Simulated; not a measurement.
## Angle-resolved view of the (001) face of Sb (6-atom slab)

Aim: the bands that angle-resolved photoemission would see on the (001) face of Sb (6-atom slab), and the vacuum level. Spin–orbit coupling is left out of the bands unless a step names it.

What experiments report for this system:
- Band energy, surface state Dirac point at Gamma relative to the Fermi level, from k.p fit to measured dispersion: -210 meV (STM Landau level spectroscopy and quasiparticle interference; single crystal cleaved in situ in cryogenic ultrahigh vacuum; k.p model fit parameter from combined Landau level and QPI data, not a directly observed level; relative to the sample's Fermi level). “Imaging the Nanoscale Band Structure of Topological Sb”, 2013, arxiv:1311.1758.
- Band energy, Kramers-degenerate crossing of the spin-split surface-state pair at surface Gamma-bar, relative to the Fermi level: -0.2 eV (ARPES; single crystal cleaved in situ in ultra high vacuum, clean (111) surface; Surface-state crossing (Dirac/Kramers point) at surface Gamma-bar relative to the Fermi level, not a bulk band energy; read off ARPES spectra.). “Observation of topologically protected Dirac spin-textures and \pi Berry's phase in pure Antimony (Sb) and topological insulator BiSb”, 2009, arxiv:0909.5509.
- Band energy, surface-state saddle point (epsilon_S) against Fermi level, dI/dV peak; hexagonal (001) face: -104 mV (scanning tunnelling spectroscopy; sputtered c-axis oriented film on GGG (111); 300 K; tentative assignment of a room-temperature dI/dV peak to the surface-state saddle point, based on literature; sputtered film). “Probing the Spin-Momentum Locking in Rashba Surfaces via Spin Current”, 2024, arxiv:2404.14630.

Method: DFT, LDA, plane-wave PAW, default files, scalar-relativistic.

**1. The starting structure**

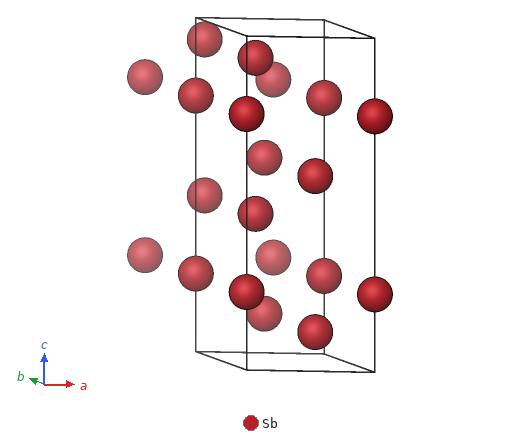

Start, viewed slightly off an axis; antimony red. 1×2×1 cells are drawn. This picture shows the conventional cell, with its axes. Some periodic images of atoms are drawn too.

Structure file:

```cif
data_structure
_symmetry_space_group_name_H-M 'R-3m:H'
_symmetry_Int_Tables_number 166
_cell_length_a 4.3084
_cell_length_b 4.3084
_cell_length_c 11.2740
_cell_angle_alpha 90.000
_cell_angle_beta 90.000
_cell_angle_gamma 120.000
_cell_volume 181.23
loop_
_atom_site_label
_atom_site_type_symbol
_atom_site_symmetry_multiplicity
_atom_site_Wyckoff_symbol
_atom_site_fract_x
_atom_site_fract_y
_atom_site_fract_z
_atom_site_occupancy
Sb1 Sb 6 c 0.00000 0.00000 0.76651 1
```

**2. The crystal that the slab is cut from**

The crystal itself, as given and without relaxation, is the reference for what the surface changes.

input.yaml reads:

```yaml
crystal:
  lattice:
    - [2.1542, 1.2437279499, 3.758]
    - [-2.1542, 1.2437279499, 3.758]
    - [0.0, -2.4874558998, 3.758]
  atoms:
    - { symbol: Sb, position: [0.76651, 0.76651, 0.76651] }
    - { symbol: Sb, position: [0.23349, 0.23349, 0.23349] }
kpoints:
  mp_grid: { grid: [12, 12, 12] }
scf:
  occupations: { method: fermi_dirac, width: 0.05 }
  n_extra_bands: 12
hamiltonian:
  xc: lda
  pseudopotentials: { kind: paw }
output:
  forces: true
  stress: true
  efg: { contact_densities: true }
  dos:
    projected: true
    de: 0.05
    e_range: [-30, 12]
    nscf_kmesh: { grid: [16, 16, 16] }
```

Launch:

```console
> dft run input.yaml --threads 4 --pin off --max-ram 12288MiB --backend cpu --events-out ev --progress --plain --runs-dir out
```

Numbers of over 12 decimals in the logs are rounded to 6 here.

What it wrote:

```text
scf.n_extra_bands = 12 over 15 filled bands (N_el = 30.0): the run solves 27 bands
Sb: output.efg is read without spin–orbit coupling, which moves field gradients at and beside such atoms by some per cent and up to a factor of two; PAW files take it under magnetization.noncollinear and magnetization.spin_orbit
Engine: dft, x86_64-unknown-linux-gnu
Pseudopotentials: kind: paw
Pseudopotential: Sb, paw, valence charge 15, recommended cutoff 420 eV (normal), Sb.paw
Functional definition: SPW92
  exchange = slater_x
  correlation = pw_c
Crystal: 2 atoms, lattice volume = 60.411 Å³
Basis set: ecut = 420 eV, 1195 PW (Γ)
Bands: 27, of which v1, the nominal top of the filled ones, is band 15 counted from 1 (14 counted from 0)
Symmetry: 12 space group operations
Space group: R-3m (ITA 166), of the structure as read, at distance tolerance 3.9e-5 Å
k-points: 189 of 1728
Non-local potential: Sb, projectors of the file, l = 0: 2, l = 1: 2, l = 2: 2, l = 3: 2
PAW form: soft (Blöchl's): semilocal exchange-correlation on the pseudo side does not see the compensation charge
PAW frozen core: Sb, regenerated for the run's functional, and the local potential with it (the file was generated under x = pbe(κ = 0.804, μ = 0.219515), c = pbe(β = 0.066725))
PAW one-centre angular grid: Sb, 590 points (default); XC on 64 Gauss nodes
Initial density: superposition of atomic densities (neutral atoms: chi_scale 0, normalization atom), corrected by the library's trained network
Initial wavefunctions: pseudopotential atomic-orbital guess
Functional: x = slater, c = lda
SCF iter   1: F=—  HF=-12671.637511 eV  |F-HF|=—  |Δ(HF+E_count)|=         —  Δρ=6.40e-3  dr2=1.04e-2  ethr=1.77e-3  ⟨swp⟩=6.9  Hψ=27745  notcnv=0  defer=421
preconditioner: auto → none  [insulator: Δε(μ)=0.139 eV  Ē_g=13.979 eV  σ=0.050 eV  W_gap=0.57  n_scr=14 (ndim 8)  ℏωp=15.1 eV  f_vac=0.002  D(μ)=0.13/eV (n_scr^D=0)  ε∞_Penn≈2.2]
SCF iter   2: F=—  HF=-12671.631837 eV  |F-HF|=—  |Δ(HF+E_count)|=   5.67e-3  Δρ=2.77e-3  dr2=1.93e-3  ethr=3.48e-5  ⟨swp⟩=2.8  Hψ=9355  notcnv=0  defer=771
SCF iter   3: F=—  HF=-12671.631337 eV  |F-HF|=—  |Δ(HF+E_count)|=   5.00e-4  Δρ=6.43e-4  dr2=3.96e-4  ethr=6.42e-6  ⟨swp⟩=2.0  Hψ=6748  notcnv=0  defer=771
SCF iter   4: F=—  HF=-12671.631187 eV  |F-HF|=—  |Δ(HF+E_count)|=   1.50e-4  Δρ=1.07e-4  dr2=6.47e-6  ethr=1.32e-6  ⟨swp⟩=2.0  Hψ=6853  notcnv=0  defer=771
SCF iter   5: F=—  HF=-12671.631185 eV  |F-HF|=—  |Δ(HF+E_count)|=   2.12e-6  Δρ=5.63e-5  dr2=1.49e-6  ethr=2.16e-8  ⟨swp⟩=2.0  Hψ=6888  notcnv=0  defer=771
SCF iter   6: F=-12671.631184 eV  HF=-12671.631184 eV  |F-HF|=1.17e-8  |Δ(HF+E_count)|=   8.19e-7  Δρ=6.71e-6  dr2=1.95e-8  ethr=3.33e-10  ⟨swp⟩=10.6  Hψ=31275  notcnv=0
SCF 1 converged in 6 iterations: F = -12671.631184 eV  dr2 = 1.95e-8
  greatest PAW one-centre occupation: 0.998 electrons in one spin orbital (limit 2), on the Sb atom at site 1 (counted from 0), in its partial waves of l = 2
NSCF: frozen V_eff on 417 k-points
SCF converged after 6 iterations
Free energy (F): -12671.631184 eV
Harris-Foulkes:  -12671.631184 eV  (|F-HF|=1.17e-8)
Internal energy: -12671.629990 eV  (E = F + TS)
E sigma→0 (E₀):  -12671.630587 eV
Entropy (-TS):   -0.001194 eV (-0.597 meV/atom)
Fermi energy:    9.713233 eV
--- Per-component energies (eV) ---
  E_band       = -346.096813
  E_kinetic    = 416.860218
  E_local      = -3206.251503  (includes V_loc(G=0)·N_el)
  E_nonlocal   = 732.547520
  E_hartree    = 1447.895430
  E_xc         = -276.022657
  E_vxc        = -195.007719  (∫ρ·V_xc dr)
  E_paw        = -8852.906589  (= ΣΔE_a)
  E_vpaw       = -990.042432  (= ΣTr[D̂ρ^β])
  E_aug_tail   = -0.000004  (compensation charges beyond the density's cutoff)
  E_ewald      = -2934.870052
  E_core_change = 1.117647  (= ΣΔE_core)
  E_smearing   = -0.001194  (= −TS)
  E_closure    = -0.000000  (closes the sum)
  Σ components = -12671.631184   (vs F -12671.631184, Δ=0.00e0)
--- Forces (eV/Å), atoms counted from 1 ---
  atom   1  Sb     0.00000000     0.00000000    -0.04944389
  atom   2  Sb     0.00000000    -0.00000000     0.04944389
  max |Σ_I F_I| component: 9.25e-18 eV/Å
--- Stress (GPa, compression-positive) ---
       -1.059914      -0.000000       0.000000
        0.000000      -1.059914       0.000000
        0.000000       0.000000      -1.419398
  P = ⅓ Tr σ = -1.1797 GPa (-11.797 kbar)
--- PAW observables at the nuclei: V_zz in 10²¹ V/m², potentials from the cell's mean, atoms counted from 1 ---
  atom   1  Sb V_zz =    -4.665109   η = 0.0000   by run symmetry: allowed
            electrostatic potential = -8409.490461 V   contact ρ = 1344781.728585 e/Å³
  atom   2  Sb V_zz =    -4.665109   η = 0.0000   by run symmetry: allowed
            electrostatic potential = -8409.490461 V   contact ρ = 1344781.728585 e/Å³
--- Band table (eV; the first three rows and the last of 189) ---
  k-point 0: bands = [... 11 lower, 4.7760, 7.7039, 7.9722, 7.9722, 11.8322, 12.4307, 12.4307, 14.9619, ... 8 higher]
  k-point 1: bands = [... 11 lower, 4.4455, 7.7373, 7.9538, 8.0838, 11.8011, 12.2115, 12.2483, 14.5803, ... 8 higher]
  k-point 2: bands = [... 11 lower, 3.6527, 7.7485, 7.9103, 8.3623, 11.5260, 11.7185, 11.7769, 14.3611, ... 8 higher]
  k-point 188: bands = [... 11 lower, 0.7154, 8.4649, 8.4649, 9.2164, 9.8916, 9.8916, 10.8290, 16.7485, ... 8 higher]
```

Run time: 7.2 s. Hardware: 4 threads of Intel Xeon Platinum 8375C at 2.90GHz (Ice Lake), shared host; peak memory 0.81 GiB; 27 s of CPU time.

The column dr2 measures how far the density is from self-consistency, as an energy; F and HF (Harris–Foulkes) agree once it is small.

Numbers from this step:

```yaml
free_energy: -12671.6312 eV
energy_at_zero_smearing: -12671.6306 eV
smearing_term_ts: 0.001194 eV
fermi_energy: 9.713 eV
symmetry_operations: 12
pressure: -1.180 GPa
zero_of_energy: Fermi level
share_of_occupied_states_in_no_projected_shell: 0.0022 of the occupied states in the window
dos_at_the_fermi_level: 0.0403 states/eV/cell
```

The DOS has structure finer than the step of the table below, so its rows give means over 5 eV, whole bins alone (the curve runs from -30.0 to 11.7 eV). Peaks (eV: height): total -29.2: 94.1; Sb 5p -1.8: 1.51, 0.7: 1.44, 2.2: 1.40, 3.3: 1.11; Sb 5s -10.3: 1.17, -8.8: 1.10, 0.7: 0.194; Sb 4d -29.2: 94.0.

The DOS by E, zero at the Fermi level; means over each step; values in states/eV/cell:

```csv
E (eV),total,Sb 5p,Sb 5s,Sb 4d
-20,0,0,0,0
-15,0.00693,4.6e-4,0.00646,0
-10,0.720,0.150,0.569,6.2e-4
-5,0.738,0.643,0.0898,7.3e-4
0,1.18,0.997,0.110,0.00131
5,1.26,0.553,0.0201,3.4e-4
```

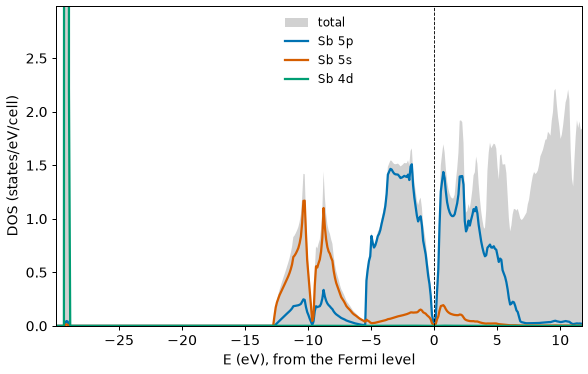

DOS against E. The peaks of deep states run off the scale.

Maxima picked by a test of local sharpness, so broad peaks and shoulders can be missing; peaks within 0.45 eV of a curve's cut are left out. Valence peaks, by row:

```csv
photon energy (eV),binding energy (eV),height (% of the maximum within 13 eV),main shell,its share (%)
21.2,10.45,15.85,Sb 5p,94.11
21.2,8.75,18.81,Sb 5p,95.44
21.2,3.35,100,Sb 5p,99.93
21.2,1.95,98.15,Sb 5p,99.88
150,29.15,4797,Sb 4d,99.97
150,10.4,100,Sb 5s,91.29
150,8.75,92.36,Sb 5s,88.8
150,1.9,67.04,Sb 5p,82.09
1487,29.15,20166,Sb 4d,99.99
1487,10.4,100,Sb 5s,85.78
1487,8.75,93.74,Sb 5s,82.22
1487,1.95,97.68,Sb 5p,87.62
9252,29.15,2105,Sb 4d,99.94
9252,10.4,100,Sb 5s,92.68
9252,8.75,91.99,Sb 5s,90.51
9252,1.9,58.96,Sb 5p,79.61
```

Recipe: projected DOS times atomic cross section and asymmetry factor (unpolarised light, 60° from the beam), occupied states only, Fermi edge at 300 K, a Lorentzian width of 0.1 eV growing by 0 eV per eV of binding energy, and a resolution of 0.35 eV. Curves are cut 10 eV under the photon energy, above any shell that the free atom's threshold puts out of reach, or at the lower edge of the window: 11.2 eV at 21.2 eV, 30 eV at 150 eV, 30 eV at 1486.7 eV and 30 eV at 9251.7 eV. Matrix elements of the solid and inelastic losses aren't modelled, nor non-dipole terms, which matter above 3 keV.

Share of each shell in the spectrum's area (%), by photon energy:

```csv
shell,21.2 eV,150 eV,1486.7 eV,9251.7 eV
Sb 5s,0.7,11.6,3.0,21.8
Sb 5p,99.3,8.3,3.6,13.2
Sb 4d,0.0,80.1,93.4,65.0
```

Cross sections used, in Mb an electron:

```csv
shell,21.2 eV,150 eV,1486.7 eV,9251.7 eV
Sb 5s,0.016,0.023,7.3e-4,2.1e-5
Sb 5p,0.97,0.010,5.0e-4,7.5e-6
Sb 4d,-,0.035,0.0043,1.2e-5
```

The DOS rests on a finite mesh, so a small value at the Fermi level is uncertain. At the Fermi level the DOS is 0.04 states/eV a cell, a small value.

(Part 1 of 4 ends here.)

[Logs are printed without paths, hosts, clocks, repeated set-up lines and the standing remarks that a program may print on its own settings, such as how far it seeks lower states.]

[Hosts, paths, dates, database ids (printed as entryN), source tags and the programs' standing remarks are cut or masked in the printed files.]

[Maps of the electrostatic potential energy from the program leave out the sawtooth potential of an applied field or a dipole correction, so their vacuum need not be flat; work functions include it.]
